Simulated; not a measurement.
# BN (F-43m) under uniaxial strain along [001], part 2 of 2

Aim: how do the optical modes of BN (F-43m) shift and split under this strain?

DFT PBE, scalar-relativistic, plane waves, PAW; PAW set soft_1.

So far, mean high-frequency dielectric constant: step 4 (zone-centre response at rest) 4.62.

## 5. A member of the series: uniaxial strain of +4 % along [001]

The cell takes a uniaxial strain of +4 % along [001]. The strained length and the angles are held, while the rest of the cell and the atoms relax.

Input file input.yaml:

```yaml
crystal:
  lattice:
    - [0.0, 1.8034651766, 1.8845245416]
    - [1.8034651766, 0.0, 1.8845245416]
    - [1.8034651766, 1.8034651766, 0.0]
  atoms:
    - { symbol: B, position: [0.0, 0.0, 0.0] }
    - { symbol: "N", position: [0.25, 0.25, 0.25] }
  conventional_axes: [[-1, 1, 1], [1, -1, 1], [1, 1, -1]]
kpoints:
  mp_grid: { grid: [12, 12, 12] }
hamiltonian:
  xc: pbe
  pseudopotentials: { kind: paw, paw: { folder: soft_1 } }
scf:
  occupations: { method: fixed }
output:
  forces: true
  stress: true
  eigenvalues: true
relax:
  adjacent_minimum: "off"
  f_tol: 0.001
  max_steps: 60
  cell: { stress_tol: 0.01, fix: [c, angles] }
```

Started as:

```
> dft run input.yaml --threads 4 --pin off --max-ram 10240MiB --backend cpu --events-out ev --progress --plain --runs-dir out
```

Numbers of over 12 decimals in the logs are rounded to 6 here.

The log of the run:

```text
[...]
Crystal: 2 atoms, lattice volume = 12.259 Å³
Basis set: ecut = 420 eV, 259 PW (Γ), exchange–correlation on 36×36×36 points (8 copies of the dense FFT grid, shifted against one another)
Bands: 8, of which v1, the nominal top of the filled ones, is band 4 counted from 1 (3 counted from 0)
Symmetry: 8 space group operations
[...]
k-points: 163 of 1728 (time reversal used)
[...]
P = ⅓ Tr σ = -9.5493 GPa (-95.493 kbar)
--- Band table (eV; the first three rows and the last of 163) ---
[...]
--- Relaxed structure (4 steps of the walk, 4 accepted, 2 SCFs on fresh bases) ---
[...]
cell:  # Å, volume = 12.2260 Å³
    - [0, 1.801054, 1.8845245416]
    - [1.801054, 0, 1.8845245416]
    - [1.801054, 1.801054, 0]
  atoms:
    - { symbol: B, position: [0, 0, 0] }
    - { symbol: N, position: [0.25, 0.25, 0.250000] }
[key lines of the parts left out:]
SCF converged after 5 iterations
Free energy (F): -542.237869 eV
Fermi energy:    10.782836 eV
```

Elapsed: 9.8 s, on 4 threads of Intel Xeon at 2.50GHz (Skylake/Cascade Lake), shared host; peak memory 0.33 GiB.

Relaxation path:

| step | energy less that of the first step (eV) | largest force component (eV/Å) | pressure (GPa) | volume (Å³) |
| --- | --- | --- | --- | --- |
| 1 | 0.0000 | 0.0000 | -10.44 | 12.26 |
| 2 | -0.0002 | 0.0000 | -9.82 | 12.24 |
| 3 | -0.0002 | 0.0000 | -9.55 | 12.23 |
| 4* | -0.0001 | 0.0000 | -9.57 | 12.23 |
| 5 | -0.0001 | 0.0000 | -9.55 | 12.23 |
| 6* | -0.0001 | 0.0000 | -9.55 | 12.23 |

Relaxation steps marked * repeat the geometry before them on a plane-wave basis chosen anew for their cell, so energy and pressure can jump there.

The run keeps the 8 symmetry operations that it works with, so distortions that break them were not tested.

```csv
"conventional cell, symmetrised",before,after,change
a (Å),2.550,2.547,-0.1 %
b (Å),2.550,2.547,-0.1 %
c (Å),3.769,3.769,+0.0 %
volume (Å³/atom),6.13,6.11,-0.3 %
```

Final coordinates:

```cif
data_structure
_symmetry_space_group_name_H-M 'P 1'
_symmetry_Int_Tables_number 1
_cell_length_a 2.6068
_cell_length_b 2.6068
_cell_length_c 2.5471
_cell_angle_alpha 60.755
_cell_angle_beta 60.755
_cell_angle_gamma 58.491
_cell_volume 12.23
loop_
_atom_site_label
_atom_site_type_symbol
_atom_site_fract_x
_atom_site_fract_y
_atom_site_fract_z
_atom_site_occupancy
B1 B 0.00000 0.00000 0.00000 1
N2 N 0.25000 0.25000 0.25000 1
```

This step gave:

```yaml
pressure: -9.549 GPa
gap_on_the_k_mesh: 4.031 eV
volume_per_atom: 6.113 Å³
```

The forces vanish by symmetry.

The cell shrank by 0.3 % in volume.

## 6. Zone-centre modes of the member: uniaxial strain of +4 % along [001]

The zone-centre modes follow for uniaxial strain of +4 % along [001], with the response to a field.

input.yaml, the sections that differ from step 5:

```yaml
crystal:
  lattice:
    - [0.0, 1.8010536726, 1.8845245416]
    - [1.8010536726, 0.0, 1.8845245416]
    - [1.8010536726, 1.8010536726, 0.0]
  atoms:
    - { symbol: B, position: [0.0, 0.0, 0.0] }
    - { symbol: "N", position: [0.25, 0.25, 0.25] }
output:
  eigenvalues: true
phonons:
  method: dfpt
  dielectric: true
  rigid_motions: translations
# kpoints, hamiltonian, scf: as in step 5
# relax: removed
```

The log of the run:

```text
[...]
Crystal: 2 atoms, lattice volume = 12.226 Å³
Basis set: ecut = 420 eV, 259 PW (Γ), exchange–correlation on 36×36×36 points (8 copies of the dense FFT grid, shifted against one another)
Bands: 8, of which v1, the nominal top of the filled ones, is band 4 counted from 1 (3 counted from 0)
Symmetry: 8 space group operations
k-points: 868 of 1728 (irreducible under 1 space group operation, time reversal used)
[...]
SCF iter   1: F=—  HF=-542.839246 eV  |F-HF|=—  |Δ(HF+E_count)|=         —  Δρ=1.38e-1  dr2=1.92e0  ethr=3.10e-3  ⟨swp⟩=3.9  Hψ=39120  notcnv=0  defer=1608
[...]
SCF iter   8: F=-542.237869 eV  HF=-542.237869 eV  |F-HF|=5.68e-13  |Δ(HF+E_count)|=  9.28e-11  Δρ=9.91e-8  dr2=6.37e-13  ethr=1.25e-12  ⟨swp⟩=6.6  Hψ=35570  notcnv=0
SCF 1 converged in 8 iterations: F = -542.237869 eV  dr2 = 6.37e-13
[...]
SCF converged after 8 iterations
Free energy (F): -542.237869 eV
[...]
Internal energy: -542.237869 eV  (E = F + TS)
E sigma→0 (E₀):  -542.237869 eV
Fermi energy:    10.782835 eV
[...]
--- Band table (eV; the first three rows and the last of 868) ---
[...]
k mesh reduced under 1 symmetry operation, with k and −k counted as one. Each operation leaves every solved perturbation unchanged. A smaller set is not considered because the run solves the response to a homogeneous field
  ASR residual: 4.389e-5 → 0.000e0 eV/Å²; symmetrization residual: 7.594e-7 eV/Å²
  ASR residual per site (eV/Å²): 3.21e-6 4.39e-5
  Γ frequencies (cm⁻¹): 0.00 0.00 0.00 965.52 998.51 998.51
  ε∞ (high-frequency dielectric tensor):
        4.579813    -0.000000     0.000000
       -0.000000     4.579813    -0.000000
        0.000000     0.000000     4.810762
  ε⁰ (static dielectric tensor: ions relaxed, cell fixed):
        6.941852    -0.000000     0.000000
       -0.000000     6.941852    -0.000000
        0.000000    -0.000000     7.696524
  ε⁰ − ε∞ (ionic part):
        2.362039     0.000000     0.000000
        0.000000     2.362039    -0.000000
        0.000000    -0.000000     2.885762
[...]
Born effective charges Z* (e; rows j = field, columns β = displacement):
    site 0:
         1.88945    0.00000    0.00000
         0.00000    1.88945    0.00000
         0.00000   -0.00000    2.01945
    site 1:
        -1.88945    0.00000    0.00000
         0.00000   -1.88945   -0.00000
         0.00000    0.00000   -2.01945
  Z* charge neutrality: 6.796e-6 e pre-enforcement
[...]
optical modes at Γ without the LO–TO term, one row a degenerate level:
      ω (cm⁻¹)  modes    IR ((D/Å)²/amu)
        965.52      1            15.4208
        998.51      2            26.9988
  optical modes at Γ + LO–TO along q̂ = [1.0000, 0.0000, 0.0000]:
      ω (cm⁻¹)  modes    IR ((D/Å)²/amu)
        965.52      1            15.4208
        998.51      1            13.4994
       1229.32      1            13.4994
  optical modes at Γ + LO–TO along q̂ = [0.0000, 1.0000, 0.0000]:
      ω (cm⁻¹)  modes    IR ((D/Å)²/amu)
        965.52      1            15.4208
        998.51      1            13.4994
       1229.32      1            13.4994
  optical modes at Γ + LO–TO along q̂ = [0.0000, 0.0000, 1.0000]:
      ω (cm⁻¹)  modes    IR ((D/Å)²/amu)
        998.51      2            26.9988
       1221.24      1            15.4208
```

The job ended after 32 s (4 threads; peak memory 0.61 GiB; 1.8 min of CPU time).

Numbers from this step:

| Property | Result |
| --- | --- |
| sum-rule residual before enforcement | 4.39e-5 eV/Å² |
| miss of the charge sum rule | 6.80e-6 e |
| point group | -42m |
| highest optical mode at the zone centre (no LO-TO term) | 998.5 cm⁻¹ |
| lowest optical zone-centre mode | 965.5 cm⁻¹ |
| mean high-frequency dielectric constant | 4.657 |
| largest Born charge (third of the trace) | 1.933 e |
| mean static dielectric constant | 7.193 |
| top of the zone-centre spectrum with the field | 1229 cm⁻¹ |

Without the LO-TO term. Patterns of degenerate modes are one choice out of their space. The modes at Γ (shares of kinetic energy by element, %):

```
mode  frequency (cm⁻¹)  symmetry  B %  N %
   1               0.0  acoustic   44   56
   2               0.0  acoustic   44   56
   3               0.0  acoustic   44   56
   4             965.5        B2   56   44
   5             998.5         E   56   44
   6             998.5         E   56   44
```

Transverse modes. Infrared lines, with heights relative to the strongest:

| position (cm⁻¹) | label | relative intensity |
| --- | --- | --- |
| 966 | B2 | 57 |
| 998 | E | 100 |

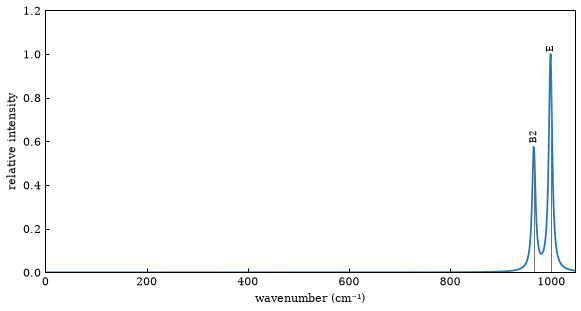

The infrared spectrum, broadened with Lorentzians of width 8 cm⁻¹; bars mark the lines.

Without the LO-TO term the lowest optical mode is real, 966 cm⁻¹, and the highest lies at 998.5 cm⁻¹.

## 7. A member of the series: uniaxial strain of -4 % along [001]

The cell takes a uniaxial strain of -4 % along [001]. The strained length and the angles are held, while the rest of the cell and the atoms relax.

input.yaml, the sections that differ from step 6:

```yaml
crystal:
  lattice:
    - [0.0, 1.8227380043, 1.7395611152]
    - [1.8227380043, 0.0, 1.7395611152]
    - [1.8227380043, 1.8227380043, 0.0]
  atoms:
    - { symbol: B, position: [0.0, 0.0, 0.0] }
    - { symbol: "N", position: [0.25, 0.25, 0.25] }
  conventional_axes: [[-1, 1, 1], [1, -1, 1], [1, 1, -1]]
output:
  forces: true
  stress: true
  eigenvalues: true
relax:
  adjacent_minimum: "off"
  f_tol: 0.001
  max_steps: 60
  cell: { stress_tol: 0.01, fix: [c, angles] }
# kpoints, hamiltonian, scf: as in step 6
# phonons: removed
```

The log of the run:

```text
[...]
Crystal: 2 atoms, lattice volume = 11.559 Å³
Basis set: ecut = 420 eV, 225 PW (Γ), exchange–correlation on 36×36×36 points (8 copies of the dense FFT grid, shifted against one another)
Bands: 8, of which v1, the nominal top of the filled ones, is band 4 counted from 1 (3 counted from 0)
Symmetry: 8 space group operations
[...]
k-points: 163 of 1728 (time reversal used)
[...]
P = ⅓ Tr σ = 9.4916 GPa (94.916 kbar)
--- Band table (eV; the first three rows and the last of 163) ---
[...]
--- Relaxed structure (4 steps of the walk, 4 accepted, 2 SCFs on fresh bases) ---
[...]
cell:  # Å, volume = 11.6106 Å³
    - [0, 1.826803, 1.7395611152]
    - [1.826803, 0, 1.7395611152]
    - [1.826803, 1.826803, 0]
  atoms:
    - { symbol: B, position: [0, 0, 0] }
    - { symbol: N, position: [0.25, 0.25, 0.250000] }
[key lines of the parts left out:]
SCF converged after 4 iterations
Free energy (F): -542.237221 eV
Fermi energy:    11.752588 eV
```

Run time: 9.2 s. Hardware: 4 threads; peak memory 0.33 GiB; 30 s of CPU time.

Step by step:

```csv
step,energy less that of the first step (eV),largest force component (eV/Å),pressure (GPa),volume (Å³)
1,0.0000,0.0000,11.31,11.56
2,-0.0002,0.0000,10.20,11.59
3,-0.0002,0.0000,9.50,11.61
4*,-0.0003,0.0000,9.53,11.61
5,-0.0003,0.0000,9.49,11.61
6*,-0.0003,0.0000,9.49,11.61
```

Relaxation steps marked * repeat the geometry before them on a plane-wave basis chosen anew for their cell, so energy and pressure can jump there.

Forces are held to the 8 operations that the run works with; a distortion that breaks them can't arise in this run.

```csv
"conventional cell, symmetrised",before,after,change
a (Å),2.578,2.583,+0.2 %
b (Å),2.578,2.583,+0.2 %
c (Å),3.479,3.479,-0.0 %
volume (Å³/atom),5.78,5.81,+0.4 %
```

Final coordinates:

```cif
data_structure
_symmetry_space_group_name_H-M 'P 1'
_symmetry_Int_Tables_number 1
_cell_length_a 2.5226
_cell_length_b 2.5226
_cell_length_c 2.5835
_cell_angle_alpha 59.198
_cell_angle_beta 59.198
_cell_angle_gamma 61.605
_cell_volume 11.61
loop_
_atom_site_label
_atom_site_type_symbol
_atom_site_fract_x
_atom_site_fract_y
_atom_site_fract_z
_atom_site_occupancy
B1 B 0.00000 0.00000 0.00000 1
N2 N 0.25000 0.25000 0.25000 1
```

This step gave:

- pressure: 9.492 GPa
- gap on the k-mesh: 3.634 eV
- volume per atom: 5.805 Å³

The forces vanish by symmetry.

## 8. Modes of this member: uniaxial strain of -4 % along [001]

The zone-centre modes follow for uniaxial strain of -4 % along [001], with the response to a field.

input.yaml, the sections that differ from step 7:

```yaml
crystal:
  lattice:
    - [0.0, 1.8268029306, 1.7395611152]
    - [1.8268029306, 0.0, 1.7395611152]
    - [1.8268029306, 1.8268029306, 0.0]
  atoms:
    - { symbol: B, position: [0.0, 0.0, 0.0] }
    - { symbol: "N", position: [0.25, 0.25, 0.25] }
output:
  eigenvalues: true
phonons:
  method: dfpt
  dielectric: true
  rigid_motions: translations
# kpoints, hamiltonian, scf: as in step 7
# relax: removed
```

The log of the run:

```text
[...]
Crystal: 2 atoms, lattice volume = 11.611 Å³
Basis set: ecut = 420 eV, 225 PW (Γ), exchange–correlation on 36×36×36 points (8 copies of the dense FFT grid, shifted against one another)
Bands: 8, of which v1, the nominal top of the filled ones, is band 4 counted from 1 (3 counted from 0)
Symmetry: 8 space group operations
k-points: 868 of 1728 (irreducible under 1 space group operation, time reversal used)
[...]
optical modes at Γ + LO–TO along q̂ = [1.0000, 0.0000, 0.0000]:
      ω (cm⁻¹)  modes    IR ((D/Å)²/amu)
[...]
optical modes at Γ + LO–TO along q̂ = [0.0000, 1.0000, 0.0000]:
      ω (cm⁻¹)  modes    IR ((D/Å)²/amu)
[...]
1070.60      1            12.5432
       1286.81      1            14.4393
  optical modes at Γ + LO–TO along q̂ = [0.0000, 0.0000, 1.0000]:
      ω (cm⁻¹)  modes    IR ((D/Å)²/amu)
       1043.39      2            28.8785
       1289.61      1            12.5432
[key lines of the parts left out:]
SCF converged after 8 iterations
Free energy (F): -542.237221 eV
Fermi energy:    11.752587 eV
```

The job ended after 34 s (4 threads; peak memory 0.59 GiB; 1.9 min of CPU time).

Numbers from this step:

```yaml
sum_rule_residual_before_enforcement: 4.22e-5 eV/Å²
miss_of_the_charge_sum_rule: 4.03e-7 e
highest_optical_mode_at_the_zone_centre_no_lo_to_term: 1071 cm⁻¹
lowest_optical_zone_centre_mode: 1043 cm⁻¹
mean_high_frequency_dielectric_constant: 4.603
largest_born_charge_third_of_the_trace: 1.910 e
mean_static_dielectric_constant: 6.898
top_of_the_zone_centre_spectrum_with_the_field: 1290 cm⁻¹
```

Without the LO-TO term. Patterns of degenerate modes are one choice out of their space. The modes at Γ (shares of kinetic energy by element, %):

```csv
mode,frequency (cm⁻¹),symmetry,B %,N %
1,0.0,acoustic,44,56
2,0.0,acoustic,44,56
3,0.0,acoustic,44,56
4,1043.4,E,56,44
5,1043.4,E,56,44
6,1070.6,B2,56,44
```

Transverse modes. Lines of the infrared spectrum (strongest = 100):

```
position (cm⁻¹)  label  relative intensity
           1043      E                 100
           1071     B2                  43
```

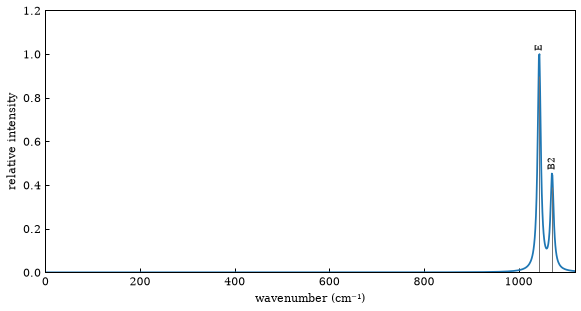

The infrared spectrum, broadened with Lorentzians of width 8 cm⁻¹; bars mark the lines.

Without the LO-TO term the lowest optical mode is real, 1043 cm⁻¹, and the highest lies at 1070.6 cm⁻¹.

## 9. All members side by side

The members are set side by side, also those not shown above.

Stress is positive in compression; energies are extrapolated to zero smearing, and E0 is that at rest; the axis is the direction of the strain; the edges not held and the atoms are relaxed in each cell. State of the crystal along the series:

```
strain (%)  stress along the axis (GPa)  free strain along [100] (%)  free strain along [010] (%)  E - E0 (meV/atom)  gap on mesh (eV)  ε∞ along the axis  ε∞ across the axis, mean  ε0 along the axis  ε0 across the axis, mean  largest Born charge in size, a third of the trace (e)  top mode with the field, highest of q along x, y and z (cm⁻¹)
        -4                        28.47                       0.8146                       0.8146              21.43             3.634              4.458                     4.676              6.468                     7.113                                                   1.91                                                           1290
        -3                        21.44                       0.5902                       0.5902              12.03             3.841              4.493                     4.658              6.578                     7.067                                                  1.909                                                           1283
        -2                        14.33                       0.3798                       0.3798              5.317             4.048              4.531                     4.642              6.699                      7.03                                                   1.91                                                           1276
        -1                        7.178                       0.1828                       0.1828              1.296             4.253              4.572                     4.628              6.832                         7                                                  1.911                                                           1269
         0                    -0.008915                            0                            0                  0             4.458              4.615                     4.615              6.976                     6.976                                                  1.914                                                           1261
         1                       -7.192                       -0.171                       -0.171              1.302             4.347               4.66                     4.604              7.134                     6.959                                                  1.917                                                           1253
         2                       -14.37                      -0.3284                      -0.3284              5.281             4.239              4.708                     4.594              7.306                     6.948                                                  1.922                                                           1246
         3                       -21.53                      -0.4734                      -0.4734              11.89             4.134              4.758                     4.586              7.493                     6.942                                                  1.927                                                           1238
         4                       -28.65                      -0.6065                      -0.6065               21.1             4.031              4.811                      4.58              7.697                     6.942                                                  1.933                                                           1229
```

Without the LO-TO term; optical modes are counted from below at rest and tracked from member to member by their patterns, and modes that stay within 0.3 cm⁻¹ of each other stand once; labels, where given, are those at rest; the edges not held and the atoms are relaxed in each cell. Optical modes along the series:

```csv
strain (%),"optical mode 1 T2, singlet (cm⁻¹)","optical mode 2 T2, doublet (cm⁻¹)"
-4,1071,1043
-3,1061,1040
-2,1050,1036
-1,1038,1031
0,1025,1025
1,1012,1019
2,997.2,1013
3,981.8,1006
4,965.5,998.5
```

Value and slope at zero strain of a cubic (a lower polynomial where under five rows exist) through the rows within 2 % of rest. Slopes at rest:

| mode | frequency (cm⁻¹) | shift per percent of strain (cm⁻¹) | shift per GPa of compressive stress (cm⁻¹) |
| --- | --- | --- | --- |
| optical mode 1 T2, singlet | 1025 | -13.18 | 1.83 |
| optical mode 2 T2, doublet | 1025 | -5.73 | 0.8 |

## 10. Summary of results

```yaml
members: 9
highest_optical_mode_at_the_zone_centre_no_lo_to_term_at_rest: 1025 cm⁻¹
young_s_modulus_along_001: 719 GPa
optical_mode_1_t2_singlet_shift_per_percent: -13.18 cm⁻¹
optical_mode_2_t2_doublet_shift_per_percent: -5.73 cm⁻¹
```

**Reading.** The stress changes by 7.19 GPa for each percent, a Young’s modulus of 719 GPa along [001]. For each percent the free edge responds with -0.18 %. The strain lowers the symmetry: the level at 1025.3 cm⁻¹ splits, into 1070.6 and 1043.4 cm⁻¹ at -4 %. The fastest shift in the table of slopes is -13.2 cm⁻¹ for each percent (optical mode 1 T2, singlet), or 1.8 cm⁻¹ for each GPa of compressive stress. For small strain, the measured shift of a line that Raman or infrared light can see, divided by its slope, estimates the stress, if the state of stress is of this kind. For infrared-active modes these slopes hold for the transverse lines; longitudinal ones carry the field and shift otherwise. These are harmonic frequencies at zero temperature: anharmonic shifts, linewidths and thermal expansion are left out. Only the zone centre was solved, so an instability at another wavevector cannot show here.

[Logs are printed without paths, hosts, clocks, repeated set-up lines and the standing remarks that a program may print on its own settings, such as how far it seeks lower states.]

[Hosts, paths, dates, database ids (printed as entryN), source tags and the programs' standing remarks are cut or masked in the printed files.]
